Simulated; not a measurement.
# CH4GeS: molecular dynamics

CH4GeS, computed with RKS revPBE-d3bjatm/6-31G*.

The geometry comes from this level: PBE0-D4/def2-TZVP. Figures and captions count atoms from 1; the log counts them from 0 in places.

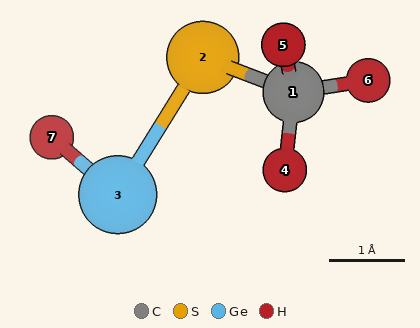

**Figure 1.** The structure as given in the input (ball-and-stick view, seen at a tilt; atoms are numbered from 1 in the order of the input). Sticks mark near contacts.

## Input
```yaml
crystal:
  periodic: [false, false, false]
  atoms:
    - {symbol: C, position_ang: [-0.787609, 0.742200, -0.275431]}
    - {symbol: S, position_ang: [0.549813, 0.166704, 0.803073]}
    - {symbol: Ge, position_ang: [1.194720, -1.705575, -0.130999]}
    - {symbol: H, position_ang: [-0.951124, 0.046809, -1.099311]}
    - {symbol: H, position_ang: [-0.525030, 1.721822, -0.674684]}
    - {symbol: H, position_ang: [-1.702463, 0.831764, 0.310256]}
    - {symbol: H, position_ang: [2.282892, -1.871825, 1.021498]}
basis:
  gaussian: {orbitals: "6-31G*"}
hamiltonian: {xc: {name: revPBE}, dispersion: d3bjatm}
md: {timestep: 2 fs, n_steps: 30, ensemble: nvt_langevin, temperature: 700, initial_velocities: maxwell_boltzmann, friction: 0.01, seed: 38}
```

Run on 4 threads of Arm Neoverse V2, 23 GiB of memory available, shared host.

Command:
```bash
dft run in.yaml --threads 4 --pin off --events-out ev --progress --plain --max-ram 10444MiB
```

## Log
```
Functional definition: revPBE
  name "revPBE"
  cite "Zhang & Yang, Phys. Rev. Lett. 80, 890 (1998) doi:10.1103/PhysRevLett.80.890"
  cite "Perdew, Burke & Ernzerhof, Phys. Rev. Lett. 77, 3865 (1996) doi:10.1103/PhysRevLett.77.3865"
  parameter kappa = 1.245
  parameter beta = 0.06672455060314922
  exchange = pbe_x(kappa = kappa, mu = beta*pi^2/3)
  correlation = pbe_c(beta = beta)
916 factors; their error is unknown
mean field evaluation 1: about -68437.4537 eV, gradient 4.1e1 eV
mean field evaluation 2: about -68427.8481 eV, gradient 6.8e1 eV
mean field evaluation 4: about -68441.3253 eV, gradient 4.8e0 eV
mean field evaluation 8: about -68441.3438 eV, gradient 2.1e-1 eV
mean field evaluation 16: about -68441.3439 eV, gradient 4.2e-5 eV
mean field -68441.34390303 eV, -2515.1729972273 hartree, gradient 4.2e-5 eV, S^2 0.000000; 0 other end points of the search recorded, 0 dependent functions left out
the calculation of the forces begins
reference -68441.34394228 eV, -2515.1729986697 hartree; 29, 29 occupied and 48, 48 virtual orbitals, 916 factors
md step     0: t =     0.00 fs  T =   600.0 K  F+E_penalty+E_count = -68441.72267045 eV  E_kin = 0.542892 eV  (26 SCF iters)
these checks for a lower state are left out or cut short: starts, cluster_reference, orbital_swaps, neighbouring_geometries, increment
916 factors; their error is unknown
mean field -68441.22677896 eV, -2515.1686929971 hartree, gradient 1.5e-5 eV, S^2 0.000000; 0 other end points of the search recorded, 0 dependent functions left out
the calculation of the forces begins
reference -68441.22681841 eV, -2515.1686944470 hartree; 29, 29 occupied and 48, 48 virtual orbitals, 916 factors
md step     1: t =     2.00 fs  T =   515.8 K  F+E_penalty+E_count = -68441.60735453 eV  E_kin = 0.466719 eV  (29 SCF iters, 5 dispersion substeps)
[... from here on the SCF iterations and repeated set-up lines of each step are left out, up to the last step ...]
md step     2: t =     4.00 fs  T =   387.6 K  F+E_penalty+E_count = -68441.53007869 eV  E_kin = 0.350744 eV  (30 SCF iters, 5 dispersion substeps)
md step     3: t =     6.00 fs  T =   251.0 K  F+E_penalty+E_count = -68441.38491920 eV  E_kin = 0.227098 eV  (30 SCF iters, 5 dispersion substeps)
md step     4: t =     8.00 fs  T =   229.9 K  F+E_penalty+E_count = -68441.37001034 eV  E_kin = 0.208013 eV  (29 SCF iters, 5 dispersion substeps)
md step     5: t =    10.00 fs  T =   398.4 K  F+E_penalty+E_count = -68441.48931850 eV  E_kin = 0.360453 eV  (30 SCF iters, 5 dispersion substeps)
md step     6: t =    12.00 fs  T =   422.9 K  F+E_penalty+E_count = -68441.54012038 eV  E_kin = 0.382626 eV  (30 SCF iters, 5 dispersion substeps)
md step     7: t =    14.00 fs  T =   399.4 K  F+E_penalty+E_count = -68441.56920586 eV  E_kin = 0.361373 eV  (30 SCF iters, 5 dispersion substeps)
md step     8: t =    16.00 fs  T =   379.4 K  F+E_penalty+E_count = -68441.50522834 eV  E_kin = 0.343320 eV  (30 SCF iters, 5 dispersion substeps)
md step     9: t =    18.00 fs  T =   304.6 K  F+E_penalty+E_count = -68441.49125800 eV  E_kin = 0.275613 eV  (30 SCF iters, 5 dispersion substeps)
md step    10: t =    20.00 fs  T =   404.3 K  F+E_penalty+E_count = -68441.57517979 eV  E_kin = 0.365847 eV  (30 SCF iters, 5 dispersion substeps)
md step    11: t =    22.00 fs  T =   331.0 K  F+E_penalty+E_count = -68441.55863209 eV  E_kin = 0.299486 eV  (30 SCF iters, 5 dispersion substeps)
md step    12: t =    24.00 fs  T =   304.5 K  F+E_penalty+E_count = -68441.58400740 eV  E_kin = 0.275497 eV  (29 SCF iters, 5 dispersion substeps)
md step    13: t =    26.00 fs  T =   311.7 K  F+E_penalty+E_count = -68441.55898639 eV  E_kin = 0.282047 eV  (30 SCF iters, 5 dispersion substeps)
md step    14: t =    28.00 fs  T =   269.2 K  F+E_penalty+E_count = -68441.43443233 eV  E_kin = 0.243562 eV  (30 SCF iters, 5 dispersion substeps)
md step    15: t =    30.00 fs  T =   367.1 K  F+E_penalty+E_count = -68441.50536054 eV  E_kin = 0.332186 eV  (29 SCF iters, 5 dispersion substeps)
md step    16: t =    32.00 fs  T =   453.3 K  F+E_penalty+E_count = -68441.59702648 eV  E_kin = 0.410182 eV  (30 SCF iters, 5 dispersion substeps)
md step    17: t =    34.00 fs  T =   460.4 K  F+E_penalty+E_count = -68441.52074438 eV  E_kin = 0.416558 eV  (28 SCF iters, 5 dispersion substeps)
md step    18: t =    36.00 fs  T =   532.4 K  F+E_penalty+E_count = -68441.58256190 eV  E_kin = 0.481701 eV  (29 SCF iters, 5 dispersion substeps)
md step    19: t =    38.00 fs  T =   284.6 K  F+E_penalty+E_count = -68441.33067384 eV  E_kin = 0.257517 eV  (29 SCF iters, 5 dispersion substeps)
md step    20: t =    40.00 fs  T =   262.6 K  F+E_penalty+E_count = -68441.25516866 eV  E_kin = 0.237650 eV  (30 SCF iters, 5 dispersion substeps)
md step    21: t =    42.00 fs  T =   370.8 K  F+E_penalty+E_count = -68441.39336696 eV  E_kin = 0.335524 eV  (30 SCF iters, 5 dispersion substeps)
md step    22: t =    44.00 fs  T =   390.9 K  F+E_penalty+E_count = -68441.31000197 eV  E_kin = 0.353666 eV  (29 SCF iters, 5 dispersion substeps)
md step    23: t =    46.00 fs  T =   416.9 K  F+E_penalty+E_count = -68441.45228284 eV  E_kin = 0.377261 eV  (30 SCF iters, 5 dispersion substeps)
md step    24: t =    48.00 fs  T =   440.2 K  F+E_penalty+E_count = -68441.41458971 eV  E_kin = 0.398336 eV  (30 SCF iters, 5 dispersion substeps)
md step    25: t =    50.00 fs  T =   270.8 K  F+E_penalty+E_count = -68441.26529397 eV  E_kin = 0.245032 eV  (29 SCF iters, 5 dispersion substeps)
md step    26: t =    52.00 fs  T =   428.0 K  F+E_penalty+E_count = -68441.40281577 eV  E_kin = 0.387257 eV  (30 SCF iters, 5 dispersion substeps)
md step    27: t =    54.00 fs  T =   456.0 K  F+E_penalty+E_count = -68441.40662582 eV  E_kin = 0.412581 eV  (30 SCF iters, 5 dispersion substeps)
md step    28: t =    56.00 fs  T =   449.7 K  F+E_penalty+E_count = -68441.40796193 eV  E_kin = 0.406903 eV  (30 SCF iters, 5 dispersion substeps)
md step    29: t =    58.00 fs  T =   476.0 K  F+E_penalty+E_count = -68441.49035027 eV  E_kin = 0.430702 eV  (30 SCF iters, 5 dispersion substeps)
these checks for a lower state are left out or cut short: starts, cluster_reference, orbital_swaps, neighbouring_geometries, increment
916 factors; their error is unknown
mean field -68440.86595127 eV, -2515.1554328239 hartree, gradient 2.0e-5 eV, S^2 0.000000; 0 other end points of the search recorded, 0 dependent functions left out
the calculation of the forces begins
reference -68440.86599147 eV, -2515.1554343013 hartree; 29, 29 occupied and 48, 48 virtual orbitals, 916 factors
916 factors; their error is unknown
mean field evaluation 256: about -68440.9099 eV, gradient 5.4e-2 eV
mean field -68440.86595127 eV, -2515.1554328239 hartree, gradient 2.1e-5 eV, S^2 0.000000; 1 other end points of the search recorded, 0 dependent functions left out
the calculation of the forces begins
reference -68440.86599147 eV, -2515.1554343013 hartree; 29, 29 occupied and 48, 48 virtual orbitals, 916 factors
md step    30: t =    60.00 fs  T =   273.5 K  F+E_penalty+E_count = -68441.23109187 eV  E_kin = 0.247507 eV  (28 SCF iters, 5 dispersion substeps)
```

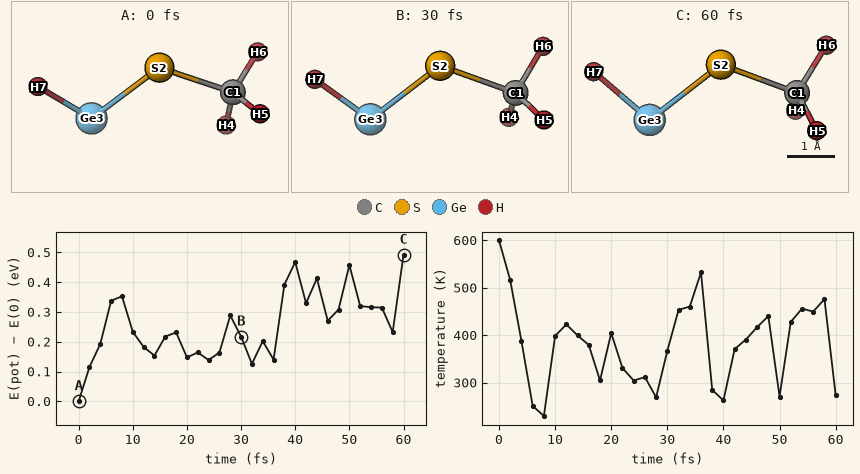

**Figure 2.** Frames of the molecular dynamics (ball-and-stick, seen at a tilt) above the curves, on which the letters mark them. The trajectory kept here has 31 frames over 60 fs. The temperature starts at 600 K, ranges from 230 to 600 K and averages 396 K over the second half. The potential energy ends 0.492 eV above its first value. After an unweighted best fit of the last frame on the first, the root-mean-square displacement is 0.23 Å, and Ge3 has moved furthest (0.39 Å).

```
Total energy: -68441.23113207 eV, -2515.1688529709 hartree
Atom 0 at    -0.920260     0.680467    -0.435485 Å, force    -0.756238     1.696713     1.488433 eV/Å
Atom 1 at     0.459332     0.318966     0.852819 Å, force    -0.580987    -0.988402    -1.045458 eV/Å
Atom 2 at     1.285351    -1.703974     0.043039 Å, force    -0.193072     0.560452     0.864586 eV/Å
Atom 3 at    -1.338969    -0.166240    -0.968685 Å, force     0.421342    -0.819889    -0.241074 eV/Å
Atom 4 at    -0.492959     1.436623    -1.196666 Å, force    -1.029835    -0.676670     1.233897 eV/Å
Atom 5 at    -1.866823     1.011933     0.258055 Å, force     2.231608     0.019854    -1.739374 eV/Å
Atom 6 at     2.029703    -1.977398     1.522911 Å, force    -0.092819     0.207942    -0.561010 eV/Å
Dipole moment:    -0.194357    -0.028747    -0.276847 e Å
```

## Trajectory as extended XYZ (Å, eV, eV/Å), 14 of the 31 frames kept, from step=0 to step=30
```
7
Properties=species:S:1:pos:R:3:forces:R:3 step=0 time_fs=0.0 energy=-68441.72267 temperature=600.0
C    -0.7876    0.7422   -0.2754   -0.1683   0.0630  -0.1459
S     0.5498    0.1667    0.8031    0.3435   0.3153   0.7001
Ge    1.1947   -1.7056   -0.1310   -0.0489  -0.5166  -0.5290
H    -0.9511    0.0468   -1.0993   -0.0925  -0.2240  -0.3132
H    -0.5250    1.7218   -0.6747    0.0681   0.3515  -0.1575
H    -1.7025    0.8318    0.3103   -0.3412   0.0409   0.1863
H     2.2829   -1.8718    1.0215    0.2394  -0.0300   0.2592
7
Properties=species:S:1:pos:R:3:forces:R:3 step=2 time_fs=4.0 energy=-68441.53008 temperature=387.6
C    -0.8342    0.7264   -0.2867    1.3874   0.2787  -1.1099
S     0.5554    0.1707    0.7867   -0.0010   0.8531   1.0964
Ge    1.1973   -1.7089   -0.1210    0.3100  -0.5530  -0.0348
H    -0.7844   -0.1014   -1.0333   -1.2034   0.7016  -0.0743
H    -0.5499    1.7033   -0.7679   -0.0528  -0.6732   0.1568
H    -1.7564    0.9208    0.2584   -0.3804  -0.5582   0.1745
H     2.2773   -1.8022    1.1050   -0.0599  -0.0490  -0.2087
7
Properties=species:S:1:pos:R:3:forces:R:3 step=5 time_fs=10.0 energy=-68441.48932 temperature=398.4
C    -0.8734    0.7054   -0.3231    0.6322   0.3520   0.9428
S     0.5621    0.1803    0.7753   -0.5915   0.9946   0.6939
Ge    1.1944   -1.7196   -0.1092    0.3100  -0.4490   0.1207
H    -0.8455   -0.1313   -0.9684   -1.0642  -1.0738  -1.2697
H    -0.5529    1.5621   -0.9018    0.0844   0.6833  -0.1629
H    -1.8454    0.9112    0.1868    0.6344  -0.3810  -0.0554
H     2.2507   -1.7463    1.1444   -0.0053  -0.1260  -0.2694
7
Properties=species:S:1:pos:R:3:forces:R:3 step=7 time_fs=14.0 energy=-68441.56921 temperature=399.4
C    -0.8989    0.6927   -0.3400    1.4953  -1.6048  -1.6690
S     0.5585    0.1884    0.7800   -1.1371   0.7364  -0.0955
Ge    1.1949   -1.7251   -0.0979    0.1037  -0.3216   0.0073
H    -1.0878   -0.1944   -1.0240    0.3125   0.6986   0.3794
H    -0.5604    1.5278   -0.9895   -0.3752  -0.0240   0.4545
H    -1.8454    0.8250    0.1409   -0.5834   0.6550   0.9991
H     2.2232   -1.7571    1.1530    0.1842  -0.1397  -0.0758
7
Properties=species:S:1:pos:R:3:forces:R:3 step=9 time_fs=18.0 energy=-68441.49126 temperature=304.6
C    -0.9159    0.6724   -0.3597   -1.4663  -0.5601   0.5131
S     0.5448    0.1922    0.7919   -1.3082   0.5298  -0.6803
Ge    1.1916   -1.7301   -0.0837    0.1044  -0.2474   0.0695
H    -1.2585   -0.1691   -1.0146    0.7852   0.0510   0.2134
H    -0.6201    1.5056   -1.0360   -0.2639  -0.0541   0.6175
H    -1.9123    0.8387    0.2455    1.9857   0.4055  -0.6474
H     2.2004   -1.7855    1.1860    0.1630  -0.1247  -0.0858
7
Properties=species:S:1:pos:R:3:forces:R:3 step=12 time_fs=24.0 energy=-68441.58401 temperature=304.5
C    -0.9545    0.6446   -0.3725    1.4457  -0.7951  -0.3463
S     0.5103    0.2039    0.7987   -0.8855   0.0768  -0.9696
Ge    1.1900   -1.7418   -0.0644    0.3113  -0.0470   0.5737
H    -1.3092   -0.1912   -1.0184    0.3536   0.1459   0.4414
H    -0.7285    1.5071   -0.9908    0.5250   0.3288  -0.3682
H    -1.7046    0.9597    0.2912   -1.5718   0.3063   1.1566
H     2.1895   -1.8562    1.2696   -0.1783  -0.0157  -0.4875
7
Properties=species:S:1:pos:R:3:forces:R:3 step=14 time_fs=28.0 energy=-68441.43443 temperature=269.2
C    -0.9562    0.6328   -0.3772   -0.7021   2.2263   1.9377
S     0.4843    0.2196    0.7984   -0.4056  -0.2514  -0.8709
Ge    1.1954   -1.7488   -0.0559   -0.1176   0.1720   0.1986
H    -1.2667   -0.2221   -1.0084   -0.1316   0.2622   0.3872
H    -0.7577    1.5695   -0.9805    0.3469  -0.9930   0.1549
H    -1.7439    1.0715    0.4118    0.9389  -1.4853  -1.7326
H     2.1524   -1.9359    1.2442    0.0710   0.0692  -0.0749
7
Properties=species:S:1:pos:R:3:forces:R:3 step=16 time_fs=32.0 energy=-68441.59703 temperature=453.3
C    -0.9571    0.6542   -0.3544    1.2404  -0.1481   0.2469
S     0.4596    0.2377    0.7904    0.2406  -0.4443  -0.2490
Ge    1.2062   -1.7522   -0.0447   -0.5895   0.3241  -0.3253
H    -1.2231   -0.2117   -0.9572   -0.3636  -0.2093  -0.1074
H    -0.7420    1.5146   -0.9746    0.5273   0.3631  -0.5476
H    -1.6959    0.9969    0.3311   -1.3603  -0.0625   0.6152
H     2.1262   -2.0445    1.2172    0.3051   0.1771   0.3672
7
Properties=species:S:1:pos:R:3:forces:R:3 step=18 time_fs=36.0 energy=-68441.58256 temperature=532.4
C    -0.9325    0.6764   -0.3303   -0.7847  -0.7401  -0.4335
S     0.4403    0.2584    0.7805    0.8675  -0.5972   0.5717
Ge    1.2193   -1.7496   -0.0325   -0.4027   0.1897  -0.0335
H    -1.2387   -0.2266   -0.9062    0.1715   0.2924  -0.0087
H    -0.6656    1.4764   -1.0469   -0.1923   0.0378   0.3567
H    -1.8063    0.9042    0.3257    0.3982   0.3698  -0.4137
H     2.1374   -2.1677    1.2601   -0.0576   0.4477  -0.0390
7
Properties=species:S:1:pos:R:3:forces:R:3 step=21 time_fs=42.0 energy=-68441.39337 temperature=370.8
C    -0.9084    0.6995   -0.3199   -1.1323  -0.8795  -1.0949
S     0.4164    0.2853    0.7849    1.4581  -0.8171   1.3312
Ge    1.2382   -1.7394   -0.0145   -0.4106   0.2034   0.0957
H    -1.2014   -0.2070   -0.8666    0.0246  -0.2546  -0.3157
H    -0.5892    1.4074   -1.1019   -0.3673   0.4752   0.3959
H    -1.8399    0.9136    0.2555    0.5839   0.6877  -0.2263
H     2.1007   -2.2407    1.3160   -0.1564   0.5849  -0.1858
7
Properties=species:S:1:pos:R:3:forces:R:3 step=23 time_fs=46.0 energy=-68441.45228 temperature=416.9
C    -0.9042    0.6856   -0.3347    0.5249  -1.0214  -1.7767
S     0.4097    0.3010    0.7972    1.4296  -0.9375   1.1852
Ge    1.2516   -1.7334    0.0020   -0.6900   0.4859  -0.1862
H    -1.1551   -0.2237   -0.9026   -0.3484   0.0304  -0.0309
H    -0.6257    1.4311   -1.0663    0.4043   0.6150  -0.4192
H    -1.7467    1.0526    0.1792   -1.4354   0.4083   1.0365
H     2.0631   -2.1907    1.3234    0.1152   0.4193   0.1913
7
Properties=species:S:1:pos:R:3:forces:R:3 step=25 time_fs=50.0 energy=-68441.26529 temperature=270.8
C    -0.8953    0.6651   -0.3644   -1.8415   2.7418  -0.0934
S     0.4125    0.3112    0.8150    0.9763  -1.0606   0.4972
Ge    1.2648   -1.7279    0.0151   -0.9182   0.7484  -0.4754
H    -1.1628   -0.2255   -0.9582   -0.4434   0.2502   0.2034
H    -0.6545    1.5307   -1.0610    0.3939  -0.9567   0.2923
H    -1.7882    1.2261    0.2319    1.4304  -1.9330  -1.0332
H     2.0121   -2.1208    1.3441    0.4026   0.2100   0.6091
7
Properties=species:S:1:pos:R:3:forces:R:3 step=28 time_fs=56.0 energy=-68441.40796 temperature=449.7
C    -0.9163    0.6807   -0.4085    2.4565  -1.3303  -1.4985
S     0.4370    0.3182    0.8416   -0.0235  -1.0482  -0.6434
Ge    1.2786   -1.7129    0.0319   -0.2121   0.5462   0.8688
H    -1.3001   -0.1924   -0.9758    0.4191   0.0753   0.2190
H    -0.6146    1.4719   -1.0909    0.4020   0.1732  -0.4198
H    -1.6734    1.0647    0.1447   -2.8658   1.2479   2.0854
H     2.0352   -2.0528    1.5052   -0.1764   0.3358  -0.6114
7
Properties=species:S:1:pos:R:3:forces:R:3 step=30 time_fs=60.0 energy=-68441.23109 temperature=273.5
C    -0.9203    0.6805   -0.4355   -0.7562   1.6967   1.4884
S     0.4593    0.3190    0.8528   -0.5810  -0.9884  -1.0455
Ge    1.2854   -1.7040    0.0430   -0.1931   0.5605   0.8646
H    -1.3390   -0.1662   -0.9687    0.4213  -0.8199  -0.2411
H    -0.4930    1.4366   -1.1967   -1.0298  -0.6767   1.2339
H    -1.8668    1.0119    0.2581    2.2316   0.0199  -1.7394
H     2.0297   -1.9774    1.5229   -0.0928   0.2079  -0.5610
```

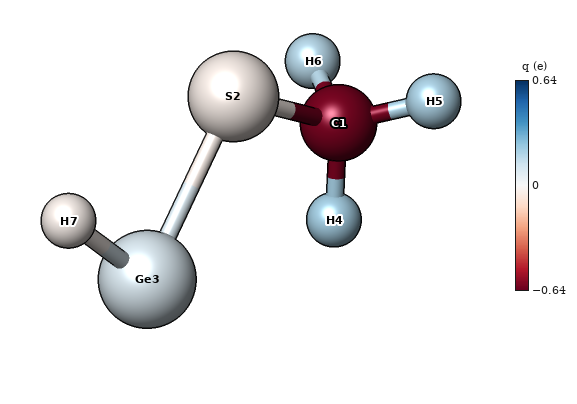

**Figure 3.** Mulliken charges, as the colour of each atom (ball-and-stick view, seen at a tilt; atoms are numbered from 1 in the order of the input). By element: C −0.61, S −0.04, Ge +0.09 and H −0.03 to +0.21 e.

## Summary

- outcome: finished
- mean temperature over the second half: 396 K
- trajectory: 30 steps, 60 fs
- ensemble: nvt_langevin
- temperature in the input: 700 K
- time step: 2 fs
- potential energy (last step): −68441.2311 eV
- mean-field energy (last step): −68440.8660 eV
- dispersion energy (last step): −0.3651 eV
- SCF solution under orbital rotations (last step): stable
- largest force (length of the vector) (last step): 2.829 eV/Å
- dipole moment (last step): 1.63 D
- wall time: 16 s (CPU time 56 s)
- peak memory: 0.12 GiB

## Remarks

So short a trajectory is not equilibrated. The logged temperature at the start can lie below the typed one, since it is counted over all degrees of freedom. The temperature stays far from the 700 K of the thermostat over the second half: the run isn't equilibrated.
